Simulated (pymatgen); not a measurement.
# Reading strain from powder lines: AsNO₂F₆

AsNO₂F₆, monoclinic, space group C2/m (No. 12), with a = 6.504 Å, b = 7.386 Å, c = 6.141 Å and β = 96.8° (computed by DFT). Kinematic patterns for Cr Kα radiation (2.2910 Å), computed for this cell and for copies with all axes scaled by +0.5 % and +2.0 %.

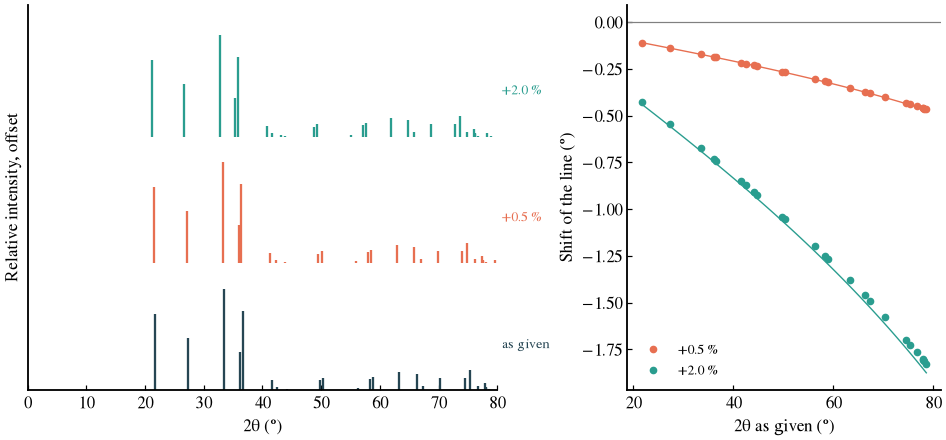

When every axis grows by 2.0 %, (001) at 21.65° moves by −0.43° and (312̄) at 78.58° by −1.83°. Differentiating Bragg's law gives Δ(2θ) = −2 tan θ · Δd/d (the curves on the right), so the same strain shifts lines at high angles most. That's why lattice constants are best taken from them. Whether AsNO₂F₆ takes this structure at room conditions isn't tested here.

Wall times of the underlying runs (pymatgen, X-ray powder pattern, AsNO2F6): 2 runs, 1.2 s each, on 1 thread of Arm Neoverse V2, shared host.
